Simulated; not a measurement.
**Single-point calculation, with input and output: MoTe$_{2}$**

The run: single-point calculation of MoTe$_{2}$ (Cm, 9 atoms in the cell). Method and program: DFT LDA, scalar-relativistic, plane waves, PAW, PAW set soft_1, no spin polarisation.

The structure derives from a Materials Project entry. Figures and captions count atoms from 1; the log counts them from 0 in places.

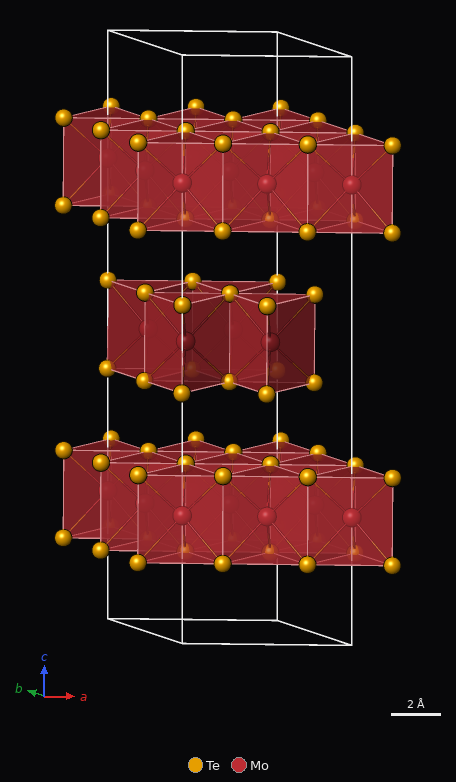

The input geometry (polyhedral view of the 2 × 2 repeat of the cell, with the vacuum cut short, seen slightly off an axis; polyhedra are completed across the faces of the cell). An atom can appear more than once, as a periodic image.

Key numbers:

```tsv
quantity	value
outcome	converged
space group (tolerance 0.01 Å)	Cm (8)
electrons treated	138
free energy	−55494.3777 eV
Fermi energy	7.662 eV
gap on the k-point mesh	0.80 eV
pressure	0.44 GPa
largest force (length of the vector)	1.372 eV/Å
hardware	4 threads of Arm Neoverse V1, 24 GiB of memory available, shared host
wall time	30 s (CPU time 2 min)
peak memory	1.1 GiB
```

Notes:

The program warns: the PAW datasets were made with another functional; the exchange-correlation potential is rough where the density is thin.

Input:
```yaml
crystal:
  lattice:
    - [3.4711457393, 0.0, 0.0]
    - [-1.7355728697, 3.0061003905, 0.0]
    - [0.0, 0.0, 30.2247056886]
  atoms:
    - { symbol: Te, position: [-0.0286916566, -0.0573833131, 0.9405541555] }
    - { symbol: Te, position: [0.3151236902, 0.6302473804, 0.7130078348] }
    - { symbol: Te, position: [0.3139295961, 0.6278591923, 0.1682157977] }
    - { symbol: Te, position: [0.3527370705, 0.705474141, 0.8317842023] }
    - { symbol: Te, position: [0.3515429765, 0.7030859529, 0.2869921652] }
    - { symbol: Te, position: [0.0286916566, 0.0573833131, 0.0594458445] }
    - { symbol: Mo, position: [0.0001545512, 0.0003091025, 0.7722995421] }
    - { symbol: Mo, position: [-0.0001545512, -0.0003091025, 0.2277004579] }
    - { symbol: Mo, position: [0.3333333333, 0.6666666667, 0.0] }
basis:
  ecutwfc: 420
kpoints:
  mp_grid: { grid: [9, 9, 1] }
hamiltonian:
  xc: lda
  pseudopotentials: { kind: paw, paw: { folder: soft_1 } }
scf:
  occupations: { method: gaussian, width: 0.05 }
output:
  forces: true
  stress: true
  eigenvalues: true
  write_density: true
  write_potential: true
  elf: true
  volumetric_format: npy
```

Command:
```bash
dft run input.yaml --threads 4 --pin off --max-ram 8192MiB --backend cpu --events-out ev --progress --plain --runs-dir out
```

What the program printed:
```
Warning: [file] the record states the generating functional pbe (its physics header spells it `PBE`), which answers neither for hamiltonian.xc's functional nor for the lda family's — results may be inconsistent (PPs are generated against a specific XC)
Warning: [file] the record states the generating functional pbe (its physics header spells it `PBE`), which answers neither for hamiltonian.xc's functional nor for the lda family's — results may be inconsistent (PPs are generated against a specific XC)
Engine: dft, aarch64-unknown-linux-gnu
Pseudopotentials: kind: paw
Pseudopotential: Te, paw, valence charge 16, recommended cutoff 420 eV (normal), [file]
Pseudopotential: Mo, paw, valence charge 14, recommended cutoff 420 eV (normal), [file]
Functional definition: SPW92
  exchange = slater_x
  correlation = pw_c
Crystal: 9 atoms, lattice volume = 315.383 Å³
Basis set: ecut = 420 eV, 6143 PW (Γ)
Bands: 83, of which v1, the nominal top of the filled ones, is band 69 counted from 1 (68 counted from 0)
Symmetry: 2 space group operations
Space group: Cm (ITA 8), of the structure as read, at distance tolerance 6.8e-5 Å
k-points: 25 of 81 (time reversal used)
Non-local potential: Te, projectors of the file, l = 0: 2, l = 1: 2, l = 2: 2, l = 3: 1
Non-local potential: Mo, projectors of the file, l = 0: 3, l = 1: 2, l = 2: 2, l = 3: 1
PAW form: soft (Blöchl's): semilocal exchange-correlation on the pseudo side does not see the compensation charge
PAW frozen core: Te, regenerated for the run's functional, and the local potential with it (the file was generated under x = pbe(κ = 0.804, μ = 0.2195149727645171), c = pbe(β = 0.06672455060314922))
PAW frozen core: Mo, regenerated for the run's functional, and the local potential with it (the file was generated under x = pbe(κ = 0.804, μ = 0.2195149727645171), c = pbe(β = 0.06672455060314922))
PAW one-centre angular grid: Te, 590 points (default); XC on 64 Gauss nodes
PAW one-centre angular grid: Mo, 590 points (default); XC on 64 Gauss nodes
Initial density: superposition of atomic densities (neutral atoms: chi_scale 0, normalization atom)
Initial wavefunctions: pseudopotential atomic-orbital guess
Functional: x = slater, c = lda
SCF iter   1: F=—  HF=-55496.553141 eV  |F-HF|=—  |Δ(HF+E_count)|=         —  Δρ=4.15e-2  dr2=7.14e0  ethr=3.10e-3  ⟨swp⟩=9.9  Hψ=9348  notcnv=0  defer=3
preconditioner: auto → Resta (q_TF=auto, 2.377 Å⁻¹)  ε∞=5.0  [insulator: Δε(μ)=0.858 eV  Ē_g=7.725 eV  σ=0.050 eV  W_gap=1.00  n_scr=88 (ndim 8)  ℏωp=15.4 eV  f_vac=0.313  D(μ)=0.00/eV (n_scr^D=0)  ε∞_Penn≈5.0  vacuum switching on, ρ_ref=4.3e-3 e/Å³]
SCF iter   2: F=—  HF=-55494.957642 eV  |F-HF|=—  |Δ(HF+E_count)|=    1.60e0  Δρ=1.69e-2  dr2=3.47e0  ethr=3.10e-3  ⟨swp⟩=3.0  Hψ=3672  notcnv=0  defer=158
SCF iter   3: F=—  HF=-55494.535107 eV  |F-HF|=—  |Δ(HF+E_count)|=   4.23e-1  Δρ=1.21e-2  dr2=5.52e-1  ethr=2.51e-3  ⟨swp⟩=2.4  Hψ=2608  notcnv=0  defer=158
SCF iter   4: F=—  HF=-55494.405173 eV  |F-HF|=—  |Δ(HF+E_count)|=   1.30e-1  Δρ=4.57e-3  dr2=8.68e-2  ethr=4.00e-4  ⟨swp⟩=2.0  Hψ=2919  notcnv=0  defer=158
SCF iter   5: F=—  HF=-55494.379278 eV  |F-HF|=—  |Δ(HF+E_count)|=   2.59e-2  Δρ=1.08e-3  dr2=7.55e-3  ethr=6.29e-5  ⟨swp⟩=2.0  Hψ=2741  notcnv=0  defer=158
SCF iter   6: F=—  HF=-55494.377997 eV  |F-HF|=—  |Δ(HF+E_count)|=   1.28e-3  Δρ=5.11e-4  dr2=6.95e-3  ethr=5.47e-6  ⟨swp⟩=2.2  Hψ=2707  notcnv=0  defer=158
SCF iter   7: F=—  HF=-55494.377533 eV  |F-HF|=—  |Δ(HF+E_count)|=   4.64e-4  Δρ=1.18e-4  dr2=2.36e-4  ethr=5.04e-6  ⟨swp⟩=2.0  Hψ=2227  notcnv=0  defer=158
SCF iter   8: F=—  HF=-55494.377532 eV  |F-HF|=—  |Δ(HF+E_count)|=   6.53e-7  Δρ=1.34e-4  dr2=1.91e-4  ethr=1.71e-7  ⟨swp⟩=2.9  Hψ=2749  notcnv=0  defer=158
SCF iter   9: F=—  HF=-55494.377523 eV  |F-HF|=—  |Δ(HF+E_count)|=   9.39e-6  Δρ=3.82e-5  dr2=1.30e-5  ethr=1.38e-7  ⟨swp⟩=2.0  Hψ=2275  notcnv=0  defer=158
SCF iter  10: F=—  HF=-55494.377733 eV  |F-HF|=—  |Δ(HF+E_count)|=   2.11e-4  Δρ=1.26e-5  dr2=1.54e-6  ethr=9.42e-9  ⟨swp⟩=2.0  Hψ=2530  notcnv=0  defer=158
SCF iter  11: F=—  HF=-55494.377733 eV  |F-HF|=—  |Δ(HF+E_count)|=   1.52e-7  Δρ=9.51e-6  dr2=1.00e-6  ethr=1.11e-9  ⟨swp⟩=2.0  Hψ=2688  notcnv=0  defer=158
SCF iter  12: F=—  HF=-55494.377733 eV  |F-HF|=—  |Δ(HF+E_count)|=   7.41e-8  Δρ=3.68e-6  dr2=1.37e-7  ethr=7.27e-10  ⟨swp⟩=2.0  Hψ=2339  notcnv=0  defer=158
SCF iter  13: F=-55494.377733 eV  HF=-55494.377733 eV  |F-HF|=2.39e-8  |Δ(HF+E_count)|=   4.37e-9  Δρ=1.47e-6  dr2=3.09e-8  ethr=7.25e-11  ⟨swp⟩=20.0  Hψ=16562  notcnv=0
SCF 1 converged in 13 iterations: F = -55494.377733 eV  dr2 = 3.09e-8
  greatest PAW one-centre occupation: 0.999 electrons in one spin orbital (limit 2), on the Te atom at site 5 (counted from 0), in its partial waves of l = 2
```

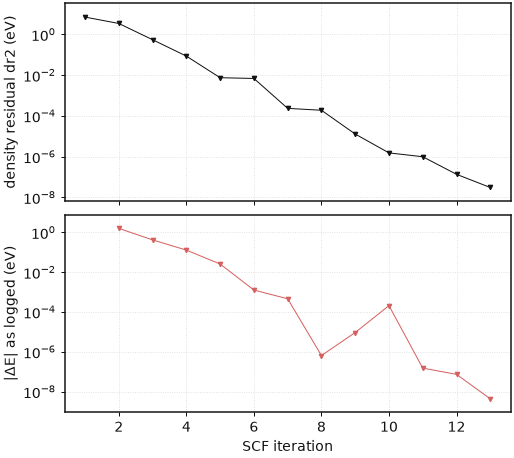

Convergence of the self-consistent field: density residual dr2 and size of the energy change against the SCF iteration. The residual falls at every step.

```
WARN: The output density's exchange-correlation potential varies sharply where the density is thin. Do not read a vacuum level from v_tot or v_xc, or from such a field of the output density. On a cell that repeats whose density bears no net charge and no dipole along the vacuum's axis use v_es (v_loc + v_h of the components); under efield.dipole_correction with no amplitude use v_es + v_field, which holds any external_charges[].barrier, or the levels of the report's work_function block, which leave it out; under a non-zero efield.amplitude the vacuum is tilted and has no level; on a cell that repeats and bears such a dipole with no correction it is tilted too, and efield.dipole_correction with no amplitude gives each side of its ramp a level where efield: is served; in a cell that repeats whose density bears a net charge (total_charge, or a fill off its count) it is curved and has none; of a slab under crystal.periodic whose density bears no net charge use v_es, which has a level on each side, short of where the two are joined; of another it falls or rises all the way out and has none; of a slab beside external_charges read slab_vacuum_level instead, which it has where they leave it neutral. The grid or the basis barely resolves most such structure, and the values can differ between equally converged runs; as a rule a tighter scf.convergence.dr2_threshold does not remove it. Where the density itself ripples (under the LDA too) a higher basis.ecutwfc lessens it. The files hold the spikes' plane waves up to the density's cutoff. Files: v_tot_of_output_density and the like, and their columns of v_z.tsv (output.write_potential); v_xc_of_output_density and the like, and their columns of v_comp_z.tsv (output.write_potential_components). Measured: with its Gaussian average of σ = 0.25 Å subtracted twice, the exchange-correlation potential is over 0.1 eV at 15 of the grid points where the equally averaged density (valence and model cores) is under 1e-3 e/Å³, and 0.131 eV at the most among them, at an averaged density of 7.6e-6 e/Å³. The input density's (outcome.potential() and, of a run that writes arrays, v_tot and v_xc) is over 0.1 eV, so measured, at 14 points of its own thin density, 0.132 eV at the most. See output.write_potential in the manual, Limitations
SCF converged after 13 iterations
Free energy (F): -55494.377733 eV
Harris-Foulkes:  -55494.377733 eV  (|F-HF|=2.39e-8)
Internal energy: -55494.377733 eV  (E = F + TS)
E sigma→0 (E₀):  -55494.377733 eV
Fermi energy:    7.662389 eV
--- Per-component energies (eV) ---
  E_band       = -2433.696239
  E_kinetic    = 2320.448764
  E_local      = -104351.567580  (includes V_loc(G=0)·N_el)
  E_nonlocal   = 897.795602
  E_hartree    = 51434.469421
  E_xc         = -1261.608307
  E_vxc        = -1278.802714  (∫ρ·V_xc dr)
  E_paw        = -36419.386635  (= ΣΔE_a)
  E_vpaw       = -2890.514112  (= ΣTr[D̂ρ^β])
  E_aug_tail   = 0.000576  (compensation charges beyond the density's cutoff)
  E_ewald      = 31879.980127
  E_core_change = 5.490300  (= ΣΔE_core)
  E_smearing   = -0.000000  (= −TS)
  E_closure    = -0.000000  (closes the sum)
  Σ components = -55494.377733   (vs F -55494.377733, Δ=0.00e0)
--- Forces (eV/Å), atoms counted from 1 ---
  atom   1  Te    -0.00000000     1.01605220    -0.21715004
  atom   2  Te    -0.00000000     0.81766496    -0.11396238
  atom   3  Te    -0.00000000     0.87741458    -0.11250598
  atom   4  Te     0.00000000    -0.72343489     0.09663466
  atom   5  Te     0.00000000    -0.68360207     0.09782832
  atom   6  Te     0.00000000    -1.34444033     0.27569178
  atom   7  Mo     0.00000000    -0.14115391     0.00720169
  atom   8  Mo     0.00000000    -0.13363539     0.02783891
  atom   9  Mo    -0.00000000     0.31513839    -0.06153553
  max |Σ_I F_I| component: 4.14e-5 eV/Å
--- Stress (GPa, compression-positive) ---
        0.213169       0.000000       0.000000
        0.000000       0.193755      -4.609022
        0.000000      -4.609022       0.913815
  P = ⅓ Tr σ = 0.4402 GPa (4.402 kbar)
--- Band table (eV; the first three rows and the last of 25) ---
  k-point 0: bands = ["-53.3958", "-53.3956", "-53.3940", "-29.3859", "-29.3793", "-29.3666", "-29.3651", "-29.3617", "-29.3616", "-29.3610", "-29.3571", "-29.3426", "-29.3406", "-29.3402", "-29.3399", "-29.3218", "-29.3162", "-29.3032", "-29.3009", "-29.2989", "-29.2968", "-29.2917", "-29.2893", "-29.2891", "-29.2841", "-29.2770", "-29.2763", "-29.2754", "-29.2715", "-29.2679", "-29.2653", "-29.2498", "-29.2489", "-27.6495", "-27.6484", "-27.6468", "-27.4518", "-27.4496", "-27.4476", "-27.4474", "-27.4470", "-27.4461", "-6.0424", "-5.9045", "-5.7604", "-5.1102", "-4.8756", "-4.6998", "1.2982", "1.7733", "2.3291", "4.2419", "5.0242", "5.3358", "5.3665", "5.3845", "5.3934", "5.4340", "5.4749", "5.9955", "6.0535", "6.1929", "6.2012", "6.2179", "6.2264", "6.2668", "6.4190", "7.1552", "7.2464", "10.1838", "10.2288", "10.2788", "10.3012", "10.3171", "10.3436", "10.5577", "10.5851", "10.7121", "10.7351", "10.8066", "10.8669", "11.4724", "11.6902"]
  k-point 1: bands = ["-53.3945", "-53.3943", "-53.3927", "-29.3856", "-29.3761", "-29.3682", "-29.3622", "-29.3612", "-29.3610", "-29.3578", "-29.3540", "-29.3442", "-29.3416", "-29.3377", "-29.3373", "-29.3239", "-29.3173", "-29.3051", "-29.3032", "-29.2992", "-29.2975", "-29.2909", "-29.2902", "-29.2902", "-29.2828", "-29.2798", "-29.2756", "-29.2754", "-29.2710", "-29.2698", "-29.2658", "-29.2485", "-29.2473", "-27.6397", "-27.6383", "-27.6368", "-27.4712", "-27.4692", "-27.4669", "-27.4512", "-27.4506", "-27.4496", "-5.8606", "-5.7241", "-5.5802", "-4.9767", "-4.7491", "-4.5805", "1.4949", "1.9606", "2.5172", "4.1277", "4.7803", "4.9635", "5.0611", "5.1200", "5.4679", "5.4868", "5.5234", "5.5337", "5.9851", "5.9872", "6.0027", "6.0233", "6.1691", "6.3923", "6.4511", "7.0378", "7.2643", "9.5156", "9.6246", "9.6756", "9.8475", "9.8778", "9.9768", "10.0112", "10.1820", "10.2884", "10.4824", "10.6023", "10.7622", "11.7140", "11.9376"]
  k-point 2: bands = ["-53.3911", "-53.3909", "-53.3893", "-29.3873", "-29.3707", "-29.3683", "-29.3624", "-29.3619", "-29.3550", "-29.3500", "-29.3470", "-29.3462", "-29.3448", "-29.3303", "-29.3298", "-29.3289", "-29.3198", "-29.3095", "-29.3084", "-29.3002", "-29.2991", "-29.2938", "-29.2927", "-29.2879", "-29.2865", "-29.2789", "-29.2775", "-29.2762", "-29.2696", "-29.2683", "-29.2672", "-29.2449", "-29.2434", "-27.6152", "-27.6131", "-27.6116", "-27.5198", "-27.5183", "-27.5160", "-27.4603", "-27.4596", "-27.4586", "-5.3431", "-5.2129", "-5.0716", "-4.5978", "-4.3928", "-4.2463", "1.9992", "2.4155", "2.9475", "3.7395", "3.9751", "4.0801", "4.1471", "4.3449", "4.5044", "5.3831", "5.4539", "5.4668", "5.6329", "5.8745", "5.9730", "5.9916", "6.0339", "6.1544", "6.2762", "6.4299", "6.7142", "8.5852", "8.7422", "8.9790", "9.2757", "9.3430", "9.4536", "9.5062", "9.6315", "9.8646", "10.5930", "10.7785", "10.9475", "12.2709", "12.4712"]
  k-point 24: bands = ["-53.3856", "-53.3854", "-53.3838", "-29.3900", "-29.3676", "-29.3661", "-29.3648", "-29.3637", "-29.3527", "-29.3456", "-29.3425", "-29.3383", "-29.3369", "-29.3351", "-29.3269", "-29.3268", "-29.3177", "-29.3109", "-29.3093", "-29.3074", "-29.3049", "-29.2982", "-29.2962", "-29.2859", "-29.2845", "-29.2792", "-29.2767", "-29.2741", "-29.2716", "-29.2664", "-29.2631", "-29.2386", "-29.2380", "-27.5790", "-27.5772", "-27.5765", "-27.5716", "-27.5710", "-27.5691", "-27.4998", "-27.4972", "-27.4950", "-4.2088", "-4.1109", "-3.9976", "-3.7840", "-3.6491", "-3.5652", "2.3074", "2.4348", "2.4985", "2.9135", "3.0228", "3.0986", "3.4211", "3.6512", "3.8689", "4.0097", "4.2803", "4.4570", "4.7056", "4.7501", "4.8052", "5.6637", "5.8083", "5.8671", "6.6207", "6.6814", "6.7761", "8.0808", "8.3624", "8.7429", "8.8353", "8.9132", "8.9417", "8.9845", "9.3406", "9.5603", "10.3814", "10.8226", "11.3462", "12.6957", "13.1640"]
```

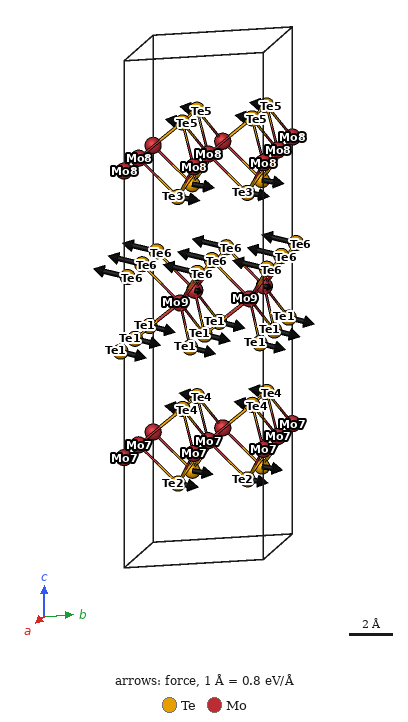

Forces on the atoms as black arrows (ball-and-stick view of the 2 × 2 repeat of the cell, with the vacuum cut short, seen slightly off an axis; atoms are numbered from 1 in the order of the input). The largest act on Te6 (1.37 eV/Å); Te1 (1.04 eV/Å); Te3 (0.88 eV/Å); Te2 (0.83 eV/Å), among others. The geometry is not a stationary point of this energy.

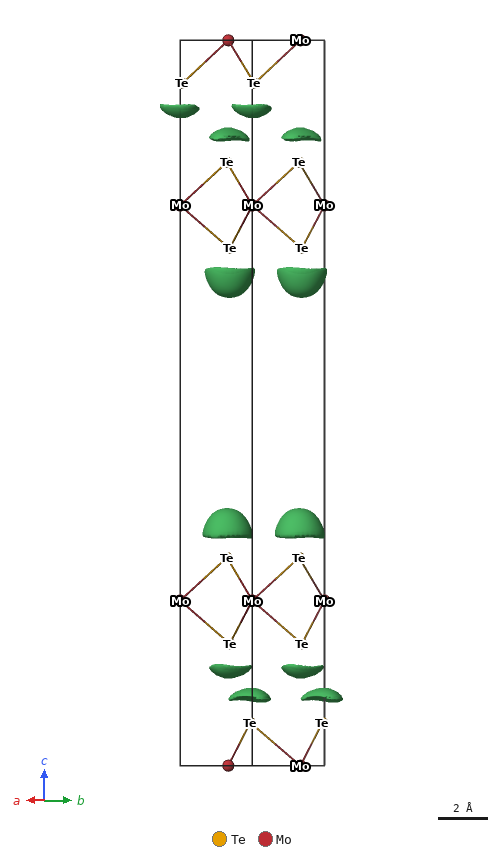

Isosurface of the electron localisation function at 0.7 (green), seen along [110]. Core shells and regions of very low density are left out. Sticks mark near contacts. The outline is the cell set on symmetry axes. Values along the shortest contacts: Te–Mo (2.57 Å): the ELF is about 0.55 at the midpoint. Te–Mo (2.61 Å): the ELF is about 0.55 at the midpoint. Core electrons are frozen (PAW), so the fields are smoothed inside the atomic spheres.

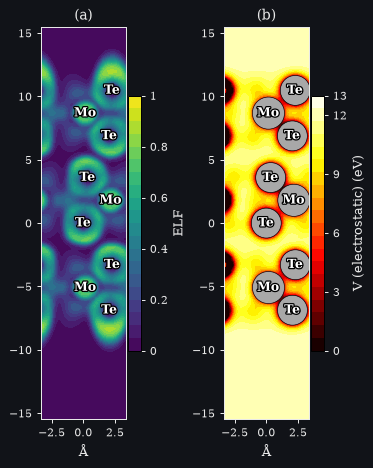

(a) electron localisation function; (b) electrostatic potential (local pseudopotential plus Hartree) felt by an electron on the (010) plane of the conventional cell. Grey discs, where drawn, cover atomic cores. Atoms in the plane: Te and Mo. Te–Mo (2.57 Å): the ELF is about 0.55 at the midpoint. Te–Mo (2.61 Å): the ELF is about 0.55 at the midpoint. Te–Mo (2.78 Å): the ELF is about 0.55 at the midpoint. Te–Mo (2.82 Å): the ELF is about 0.55 at the midpoint. The strong features right at Mo lie inside the PAW spheres (semicore, d or f shells) and say nothing about bonding. Outside the cores the potential energy rises away from the atoms and is highest about 3.5 Å from the nearest atoms; outside the discs it spans about 11 eV, and its zero is arbitrary.
